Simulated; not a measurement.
## Run report: AlN, geometry relaxation

The run: geometry relaxation of AlN (F-43m, 2 atoms in the cell). Method and program: DFT, PBE, plane waves, norm-conserving potentials, no spin polarisation.

The structure derives from a Materials Project entry. Figures and captions count atoms from 1; the log counts them from 0 in places.

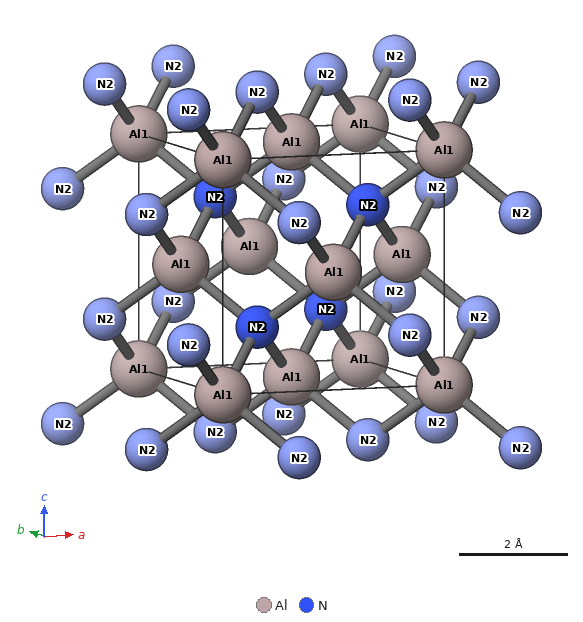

Figure 1. The starting structure (ball-and-stick view of the cell 4 times as large as that of the calculation, set on its symmetry axes, seen slightly off an axis; neighbours outside the cell are drawn fainter; atoms are numbered from 1 in the order of the input).

### Input
```yaml
crystal:
  lattice:
    - [0.0, 2.2015871054, 2.2015871054]
    - [2.2015871054, 0.0, 2.2015871054]
    - [2.2015871054, 2.2015871054, 0.0]
  atoms:
    - { symbol: Al, position: [0.0, 0.0, 0.0] }
    - { symbol: "N", position: [0.75, 0.75, 0.75] }
kpoints:
  mp_grid: { grid: [10, 10, 10] }
hamiltonian:
  xc: pbe
  pseudopotentials: { kind: nc, accuracy: standard }
scf:
  occupations: { method: fixed }
  convergence: { dr2_threshold: 1.0e-08 }
output:
  forces: true
  eigenvalues: true
  stress: true
relax:
  adjacent_minimum: "off"
  f_tol: 0.001
  max_steps: 60
  cell: { stress_tol: 0.02, p_target: 9.0 }
```

Machine: 1 thread of Intel Xeon (Granite Rapids), 32 GiB of memory available, shared host.

Launched with:
```bash
dft run input.yaml --threads 1 --pin off --max-ram 3072MiB --backend cpu --events-out ev --progress --plain --runs-dir out
```

### The program's output
```
Warning: relax.cell: scf.convergence.dr2_threshold = 1e-8 eV is looser than the 3.2e-11 eV advised for a relaxation that steers and ends on the stress (1e-10 eV for each atom of the cell: 2, times the square of relax.cell.stress_tol = 0.02 GPa over its default 0.05). What an SCF threshold leaves in a stress goes as its square root, and in the free energy as the threshold itself, and one threshold admits the most on a small cell: of the crystals measured, under no hybrid functional and no lock of the moments, on runs that ended without the residual-converged pass, on stresses that held no estimate of that error, the worst erred by over 100 MPa in a component at 1e-7 eV an atom and by under 5 at 1e-10. Set scf.convergence.dr2_threshold to 3.2e-11 eV or tighter. The threshold is an SCF's pass mark: one that does not reach it within its budget of iterations ends unconverged, or closes short of it on a stop that the run arms, and scf.convergence.dr2_threshold's page says what that costs each kind of run
Engine: dft, x86_64-unknown-linux-gnu
Pseudopotentials: kind: nc
Pseudopotential: Al, nc, valence charge 3, recommended cutoff 544.227725 eV (normal), Al.nc.paw (PseudoDojo's, or run here from an input of PseudoDojo's; its table is named by hamiltonian.pseudopotentials.accuracy)
Pseudopotential: N, nc, valence charge 5, recommended cutoff 1142.878222 eV (normal), N.nc.paw (PseudoDojo's, or run here from an input of PseudoDojo's; its table is named by hamiltonian.pseudopotentials.accuracy)
Functional definition: PBE
  parameter kappa = 0.804
  parameter beta = 0.06672455060314922
  exchange = pbe_x(kappa = kappa, mu = beta*pi^2/3)
  correlation = pbe_c(beta = beta)
Crystal: 2 atoms, lattice volume = 21.342 Å³
Basis set: ecut = 1142.878222 eV, 1893 PW (Γ), exchange–correlation on 72×72×72 points (8 copies of the dense FFT grid, shifted against one another)
Bands: 8, of which v1, the nominal top of the filled ones, is band 4 counted from 1 (3 counted from 0)
Symmetry: 24 space group operations
Space group: F-43m (ITA 216), of the structure as read, at distance tolerance 2.8e-5 Å
k-points: 47 of 1000 (time reversal used)
Non-local potential: Al, projectors of the file, l = 0: 2, l = 1: 2, l = 2: 2
Non-local potential: N, projectors of the file, l = 0: 2, l = 1: 2
Initial density: superposition of atomic densities (chi_scale 0.1, normalization cell, long waves kept (reshape's long-wave potential 0.00 eV rms))
Initial wavefunctions: pseudopotential atomic-orbital guess
Functional: x = pbe(κ = 0.804, μ = 0.2195149727645171), c = pbe(β = 0.06672455060314922)
SCF iter   1: F=—  HF=-349.532298 eV  |F-HF|=—  |Δ(HF+E_count)|=         —  Δρ=1.40e-1  dr2=5.02e0  ethr=3.10e-3  ⟨swp⟩=5.9  Hψ=2641  notcnv=0  defer=88
preconditioner: auto → none  [insulator: Δε(μ)=5.248 eV  Ē_g=16.360 eV  n_scr=0 (ndim 8)  ℏωp=22.7 eV  f_vac=0.000  ε∞_Penn≈2.9]
SCF iter   2: F=—  HF=-348.294870 eV  |F-HF|=—  |Δ(HF+E_count)|=    1.24e0  Δρ=7.48e-2  dr2=7.27e-1  ethr=3.10e-3  ⟨swp⟩=3.1  Hψ=1229  notcnv=0  defer=92
SCF iter   3: F=—  HF=-348.108550 eV  |F-HF|=—  |Δ(HF+E_count)|=   1.86e-1  Δρ=2.15e-2  dr2=5.07e-2  ethr=3.10e-3  ⟨swp⟩=2.5  Hψ=820  notcnv=0  defer=91
SCF iter   4: F=—  HF=-348.109760 eV  |F-HF|=—  |Δ(HF+E_count)|=   1.21e-3  Δρ=1.44e-3  dr2=1.34e-4  ethr=6.34e-4  ⟨swp⟩=2.1  Hψ=523  notcnv=0  defer=92
SCF iter   5: F=—  HF=-348.109743 eV  |F-HF|=—  |Δ(HF+E_count)|=   1.69e-5  Δρ=1.73e-4  dr2=2.09e-6  ethr=1.68e-6  ⟨swp⟩=2.3  Hψ=556  notcnv=0  defer=92
SCF iter   6: F=—  HF=-348.109745 eV  |F-HF|=—  |Δ(HF+E_count)|=   2.00e-6  Δρ=1.76e-5  dr2=1.88e-8  ethr=2.61e-8  ⟨swp⟩=2.7  Hψ=585  notcnv=0  defer=12
SCF iter   7: F=-348.109745 eV  HF=-348.109745 eV  |F-HF|=3.88e-10  |Δ(HF+E_count)|=   2.90e-8  Δρ=3.26e-6  dr2=1.11e-9  ethr=1.25e-10  ⟨swp⟩=6.8  Hψ=2205  notcnv=0
SCF 1 converged in 7 iterations: F = -348.109745 eV  dr2 = 1.11e-9
relax step   1: F+E_penalty+E_count = -348.10974490 eV  Δ(F+E_penalty+E_count) = +0.000e0 eV  max|allowed force component| = 3.053e-16 eV/Å  Δτ_max = 0.0000 Å  P = -0.336 GPa  Ω = 21.342 Å³  (7 SCF iters, accepted)
Crystal: 2 atoms, lattice volume = 20.829 Å³
Basis set: ecut = 1142.878222 eV, 1837 PW (Γ), exchange–correlation on 72×72×72 points (8 copies of the dense FFT grid, shifted against one another)
Initial density: handed on by an earlier stage of this run
Initial wavefunctions: those handed on with the density
iter 1 solved again at ethr=1.00e-4 eV; its pass at ethr=3.10e-3 eV (dr2=8.00e-3 eV) is discarded
SCF iter   1: F=—  HF=-348.105359 eV  |F-HF|=—  |Δ(HF+E_count)|=         —  Δρ=5.94e-3  dr2=8.01e-3  ethr=1.00e-4  ⟨swp⟩=1.0  Hψ=2892  notcnv=0  defer=90
preconditioner: auto → none  [insulator: Δε(μ)=3.407 eV  Ē_g=15.454 eV  n_scr=0 (ndim 8)  ℏωp=23.0 eV  f_vac=0.000  ε∞_Penn≈3.2]
SCF iter   2: F=—  HF=-348.103400 eV  |F-HF|=—  |Δ(HF+E_count)|=   1.96e-3  Δρ=2.51e-3  dr2=9.28e-4  ethr=1.00e-4  ⟨swp⟩=2.3  Hψ=634  notcnv=0  defer=82
SCF iter   3: F=—  HF=-348.103140 eV  |F-HF|=—  |Δ(HF+E_count)|=   2.60e-4  Δρ=4.80e-4  dr2=3.57e-5  ethr=1.16e-5  ⟨swp⟩=2.4  Hψ=629  notcnv=0  defer=73
SCF iter   4: F=—  HF=-348.103148 eV  |F-HF|=—  |Δ(HF+E_count)|=   8.47e-6  Δρ=4.60e-5  dr2=2.04e-7  ethr=4.47e-7  ⟨swp⟩=2.2  Hψ=564  notcnv=0
SCF iter   5: F=—  HF=-348.103148 eV  |F-HF|=—  |Δ(HF+E_count)|=   3.19e-7  Δρ=6.60e-6  dr2=3.59e-9  ethr=1.25e-10  ⟨swp⟩=6.0  Hψ=2311  notcnv=0
SCF iter   6: F=-348.103148 eV  HF=-348.103148 eV  |F-HF|=1.75e-11  |Δ(HF+E_count)|=   6.00e-9  Δρ=3.41e-7  dr2=1.21e-11  ethr=4.49e-11  ⟨swp⟩=2.3  Hψ=1300  notcnv=0
SCF 2 converged in 6 iterations: F = -348.103148 eV  dr2 = 1.21e-11
relax step   2: F+E_penalty+E_count = -348.10314807 eV  Δ(F+E_penalty+E_count) = +6.597e-3 eV  max|allowed force component| = 2.128e-16 eV/Å  Δτ_max = 0.0000 Å  P = +4.563 GPa  Ω = 20.829 Å³  energy of the carried Pulay correction = +2.158e-5 eV  (6 SCF iters, accepted)
Crystal: 2 atoms, lattice volume = 20.385 Å³
Basis set: ecut = 1142.878222 eV, 1807 PW (Γ), exchange–correlation on 72×72×72 points (8 copies of the dense FFT grid, shifted against one another)
iter 1 solved again at ethr=7.77e-5 eV; its pass at ethr=3.10e-3 eV (dr2=6.21e-3 eV) is discarded
SCF iter   1: F=—  HF=-348.085878 eV  |F-HF|=—  |Δ(HF+E_count)|=         —  Δρ=5.41e-3  dr2=6.44e-3  ethr=7.77e-5  ⟨swp⟩=2.0  Hψ=2774  notcnv=0  defer=91
preconditioner: auto → none  [insulator: Δε(μ)=3.410 eV  Ē_g=15.663 eV  n_scr=0 (ndim 8)  ℏωp=23.3 eV  f_vac=0.000  ε∞_Penn≈3.2]
SCF iter   2: F=—  HF=-348.084263 eV  |F-HF|=—  |Δ(HF+E_count)|=   1.62e-3  Δρ=2.20e-3  dr2=6.86e-4  ethr=7.77e-5  ⟨swp⟩=2.2  Hψ=635  notcnv=0  defer=85
SCF iter   3: F=—  HF=-348.084069 eV  |F-HF|=—  |Δ(HF+E_count)|=   1.94e-4  Δρ=4.31e-4  dr2=2.73e-5  ethr=8.58e-6  ⟨swp⟩=2.3  Hψ=628  notcnv=0  defer=73
SCF iter   4: F=—  HF=-348.084075 eV  |F-HF|=—  |Δ(HF+E_count)|=   6.10e-6  Δρ=4.18e-5  dr2=1.64e-7  ethr=3.42e-7  ⟨swp⟩=2.2  Hψ=564  notcnv=0
SCF iter   5: F=—  HF=-348.084075 eV  |F-HF|=—  |Δ(HF+E_count)|=   4.60e-9  Δρ=5.94e-6  dr2=2.74e-9  ethr=1.25e-10  ⟨swp⟩=6.0  Hψ=2333  notcnv=0
SCF iter   6: F=-348.084075 eV  HF=-348.084075 eV  |F-HF|=1.04e-11  |Δ(HF+E_count)|=   4.61e-9  Δρ=2.84e-7  dr2=7.72e-12  ethr=3.43e-11  ⟨swp⟩=2.0  Hψ=1270  notcnv=0
SCF 3 converged in 6 iterations: F = -348.084075 eV  dr2 = 7.72e-12
relax step   3: F+E_penalty+E_count = -348.08407510 eV  Δ(F+E_penalty+E_count) = +1.907e-2 eV  max|allowed force component| = 1.781e-16 eV/Å  Δτ_max = 0.0000 Å  P = +9.295 GPa  Ω = 20.385 Å³  energy of the carried Pulay correction = +4.067e-5 eV  (6 SCF iters, accepted)
Crystal: 2 atoms, lattice volume = 20.411 Å³
iter 1 solved again at ethr=2.89e-7 eV; its pass at ethr=3.10e-3 eV (dr2=2.32e-5 eV) is discarded
SCF iter   1: F=—  HF=-348.085581 eV  |F-HF|=—  |Δ(HF+E_count)|=         —  Δρ=3.29e-4  dr2=2.39e-5  ethr=2.89e-7  ⟨swp⟩=2.0  Hψ=2678  notcnv=0
preconditioner: auto → none  [insulator: Δε(μ)=3.331 eV  Ē_g=15.612 eV  n_scr=0 (ndim 8)  ℏωp=23.2 eV  f_vac=0.000  ε∞_Penn≈3.2]
SCF iter   2: F=—  HF=-348.085576 eV  |F-HF|=—  |Δ(HF+E_count)|=   5.63e-6  Δρ=1.34e-4  dr2=2.54e-6  ethr=2.89e-7  ⟨swp⟩=2.2  Hψ=539  notcnv=0
SCF iter   3: F=—  HF=-348.085575 eV  |F-HF|=—  |Δ(HF+E_count)|=   5.22e-7  Δρ=2.62e-5  dr2=9.99e-8  ethr=3.17e-8  ⟨swp⟩=2.3  Hψ=557  notcnv=0
SCF iter   4: F=-348.085575 eV  HF=-348.085575 eV  |F-HF|=3.08e-10  |Δ(HF+E_count)|=   2.40e-8  Δρ=2.35e-6  dr2=5.08e-10  ethr=1.25e-10  ⟨swp⟩=5.9  Hψ=2045  notcnv=0
SCF 4 converged in 4 iterations: F = -348.085575 eV  dr2 = 5.08e-10
relax step   4: F+E_penalty+E_count = -348.08557535 eV  Δ(F+E_penalty+E_count) = -1.500e-3 eV  max|allowed force component| = 1.966e-16 eV/Å  Δτ_max = 0.0000 Å  P = +9.001 GPa  Ω = 20.411 Å³  energy of the carried Pulay correction = +3.953e-5 eV  (4 SCF iters, accepted)
Initial wavefunctions: pseudopotential atomic-orbital guess (no wavefunctions were taken with the density)
iter 1 solved again at ethr=4.11e-8 eV; its pass at ethr=3.10e-3 eV (dr2=3.29e-6 eV) is discarded
SCF iter   1: F=—  HF=-348.085554 eV  |F-HF|=—  |Δ(HF+E_count)|=         —  Δρ=1.40e-5  dr2=1.83e-9  ethr=4.11e-8  ⟨swp⟩=3.5  Hψ=3894  notcnv=0  defer=91
preconditioner: auto → none  [insulator: Δε(μ)=3.335 eV  Ē_g=15.614 eV  n_scr=0 (ndim 8)  ℏωp=23.2 eV  f_vac=0.000  ε∞_Penn≈3.2]
SCF iter   2: F=-348.085554 eV  HF=-348.085554 eV  |F-HF|=1.12e-8  |Δ(HF+E_count)|=   3.65e-8  Δρ=7.06e-6  dr2=4.69e-10  ethr=2.29e-11  ⟨swp⟩=8.1  Hψ=2370  notcnv=0
SCF 5 converged in 2 iterations: F = -348.085554 eV  dr2 = 4.69e-10
relax step   5: F+E_penalty+E_count = -348.08555434 eV  Δ(F+E_penalty+E_count) = +2.101e-5 eV  max|allowed force component| = 2.105e-16 eV/Å  Δτ_max = 0.0000 Å  P = +8.996 GPa  Ω = 20.411 Å³  stress off target by 3.71e-3 GPa  SCF on the basis re-selected at this cell (its energy is not comparable with the rows above)  (2 SCF iters)
```

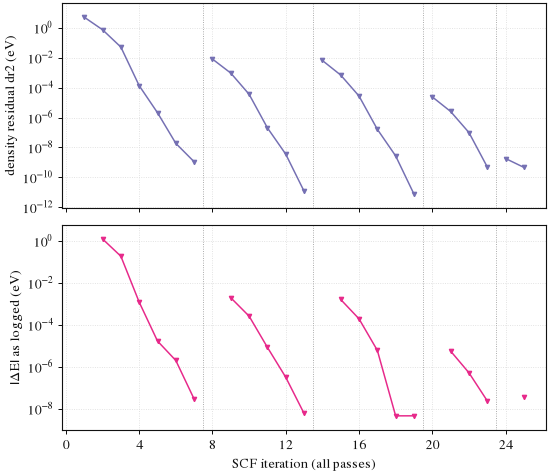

Figure 2. Convergence of the self-consistent field: density residual dr2 and size of the energy change against the SCF iteration. The dotted lines part the SCF passes of the relaxation: geometry steps, rejected trials and re-solves on a re-selected basis. The 5 passes take 2 to 7 iterations each, 25 in all.

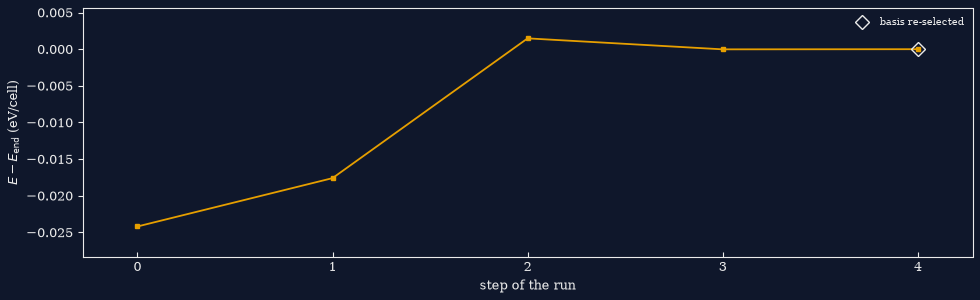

Figure 3. Progress of the relaxation, step by step (the first geometry is step 0 here and step 1 in the log).

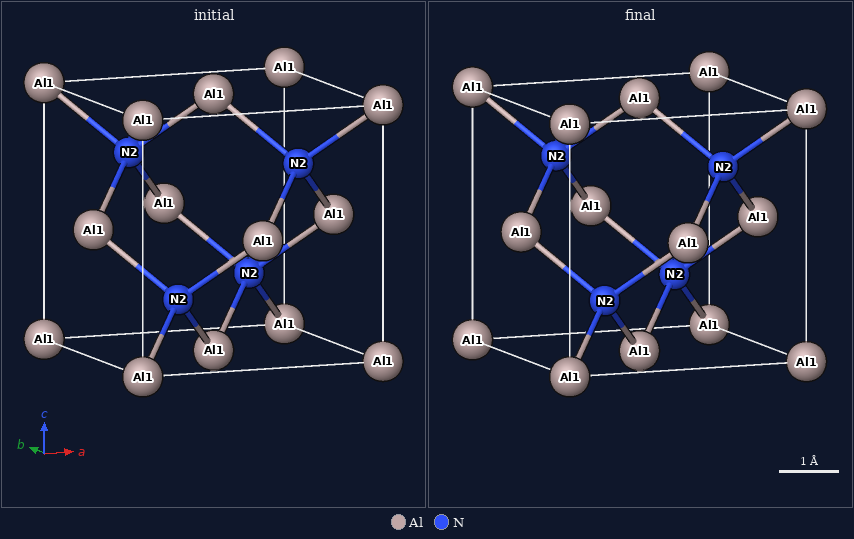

Figure 4. Before (left) and after (right) the relaxation, at one scale (ball-and-stick view of the cell 4 times as large as that of the calculation, set on its symmetry axes, seen slightly off an axis). After 3 geometry steps the energy has risen by 24.2 meV per cell of the calculation. All forces vanish by symmetry, so only the cell relaxes. Pressure: −0.34 GPa at the start and 9.00 GPa at the end. No atom moves by more than 0.005 Å relative to the cell. The volume changes by −4.4 %, with a = b = c 4.403 → 4.338 Å (−1.5 %). Distances before and after: Al1–N2 1.907 → 1.878 Å. The space group stays F-43m (No. 216). A last SCF at the same geometry on a re-selected plane-wave basis shifts the energy by +0.0 meV per cell of the calculation. (Atoms are counted from 1 in the order of the input.)

```
basis re-selected at this cell: Δ(F+E_penalty+E_count) = +2.101e-5 eV, ΔP = -0.005 GPa vs the last step (what re-selecting the basis moved, of the pressure what is left beyond the Pulay correction that the steps carried, after the strain that the cell walked since its last selection, with what the two solves' SCF thresholds leave and, on support functions, any second-order correction that the steps lacked; it is no measure of the basis error at this ecutwfc). This SCF's stress stands 3.71e-3 GPa from its target on what of the cell is left free (relax.cell.stress_tol is 2.00e-2 GPa) and its largest allowed force component is 2.10e-16 eV/Å (relax.f_tol is 1.00e-3 eV/Å): within both
SCF converged after 2 iterations
Free energy (F): -348.085554 eV
Harris-Foulkes:  -348.085554 eV  (|F-HF|=1.12e-8)
Internal energy: -348.085554 eV  (E = F + TS)
E sigma→0 (E₀):  -348.085554 eV
Fermi energy:    7.172295 eV
--- Per-component energies (eV) ---
  E_band       = 16.677167
  E_kinetic    = 224.024796
  E_local      = -215.479987  (includes V_loc(G=0)·N_el)
  E_nonlocal   = -18.228449
  E_hartree    = 76.227296
  E_xc         = -115.987796
  E_vxc        = -126.093840  (∫ρ·V_xc dr)
  E_ewald      = -298.641414
  E_smearing   = -0.000000  (= −TS)
  E_closure    = 0.000000  (closes the sum)
  Σ components = -348.085554   (vs F -348.085554, Δ=0.00e0)
--- Forces (eV/Å), atoms counted from 1 ---
  atom   1  Al     0.00000000     0.00000000     0.00000000
  atom   2  N     -0.00000000    -0.00000000    -0.00000000
  max |Σ_I F_I| component: 1.90e-16 eV/Å
--- Stress (GPa, compression-positive) ---
        8.996287       0.000000      -0.000000
        0.000000       8.996287       0.000000
       -0.000000       0.000000       8.996287
  P = ⅓ Tr σ = 8.9963 GPa (89.963 kbar)
--- Band table (eV; the first three rows and the last of 47) ---
  k-point 0: bands = ["-7.9147", "7.1723", "7.1723", "7.1723", "11.5468", "19.9655", "19.9655", "19.9655"]
  k-point 1: bands = ["-7.7648", "6.3617", "7.1204", "7.1204", "12.2001", "19.5712", "20.0987", "20.0987"]
  k-point 2: bands = ["-7.3376", "4.7410", "6.9911", "6.9911", "13.3229", "18.7512", "20.0066", "20.0066"]
  k-point 46: bands = ["-5.0948", "3.0568", "4.0305", "4.5031", "12.9422", "18.2062", "19.7556", "20.0547"]
--- Relaxed structure (4 steps of the walk, 4 accepted, 1 SCFs on fresh bases) ---
  F+E_penalty+E_count = -348.08555434 eV   max|allowed force component| = 2.105e-16 eV/Å   (the final SCF, on the basis selected at the relaxed cell)
  cell:  # Å, volume = 20.4109 Å³
    - [1.0286486388211807e-33, 2.169090502717595, 2.169090502717595]
    - [2.169090502717595, 1.952174736072737e-33, 2.169090502717595]
    - [2.169090502717595, 2.169090502717595, 2.8215725935279814e-33]
  atoms:
    - { symbol: Al, position: [4.7384545932840317e-35, -2.2234286937717383e-34, -1.275737775114932e-34] }
    - { symbol: N, position: [0.7499999999999999, 0.7499999999999999, 0.7499999999999999] }
```

### Trajectory as extended XYZ (Å, eV, eV/Å), 5 frames, from step=1 to step=5
```
2
Lattice="0.0000 2.2016 2.2016 2.2016 0.0000 2.2016 2.2016 2.2016 0.0000" Properties=species:S:1:pos:R:3:forces:R:3 step=1 energy=-348.10974 pressure_GPa=-0.34
Al    0.0000    0.0000    0.0000    0.0000   0.0000   0.0000
N     3.3024    3.3024    3.3024    0.0000   0.0000   0.0000
2
Lattice="0.0000 2.1838 2.1838 2.1838 0.0000 2.1838 2.1838 2.1838 0.0000" Properties=species:S:1:pos:R:3:forces:R:3 step=2 energy=-348.10315 pressure_GPa=4.56
Al    0.0000    0.0000    0.0000    0.0000   0.0000   0.0000
N     3.2757    3.2757    3.2757    0.0000   0.0000   0.0000
2
Lattice="0.0000 2.1682 2.1682 2.1682 0.0000 2.1682 2.1682 2.1682 0.0000" Properties=species:S:1:pos:R:3:forces:R:3 step=3 energy=-348.08407 pressure_GPa=9.30
Al    0.0000    0.0000    0.0000    0.0000   0.0000   0.0000
N     3.2522    3.2522    3.2522    0.0000   0.0000   0.0000
2
Lattice="0.0000 2.1691 2.1691 2.1691 0.0000 2.1691 2.1691 2.1691 0.0000" Properties=species:S:1:pos:R:3:forces:R:3 step=4 energy=-348.08558 pressure_GPa=9.00
Al    0.0000    0.0000    0.0000    0.0000   0.0000   0.0000
N     3.2536    3.2536    3.2536    0.0000   0.0000   0.0000
2
Lattice="0.0000 2.1691 2.1691 2.1691 0.0000 2.1691 2.1691 2.1691 0.0000" Properties=species:S:1:pos:R:3:forces:R:3 step=5 energy=-348.08555 pressure_GPa=9.00
Al    0.0000    0.0000    0.0000    0.0000   0.0000   0.0000
N     3.2536    3.2536    3.2536    0.0000   0.0000   0.0000
```

### Key numbers

- outcome: converged
- space group (tolerance 0.01 Å): F-43m (216)
- electrons treated: 8
- free energy: −348.0856 eV
- Fermi energy: 7.172 eV
- gap on the k-point mesh: 3.34 eV
- pressure: 9.00 GPa
- final volume: 20.41 Å³
- largest force (length of the vector) at the end: under 0.001 eV/Å
- final cell: a = 3.068 Å, b = 3.068 Å, c = 3.068 Å, α = 60.00°, β = 60.00°, γ = 60.00°
- wall time: 13 s
- peak memory: 0.4 GiB

### Remarks

Settings chosen away from the usual ones: scf.convergence.dr2_threshold set to 1e-08; hamiltonian.pseudopotentials set to {"kind": "nc", "accuracy": "standard"}; basis.ecutwfc removed. The program warns: the SCF threshold is looser than advised for the printed stress. The cell was relaxed to the target pressure of the input; what is minimised is then the enthalpy E + pV.
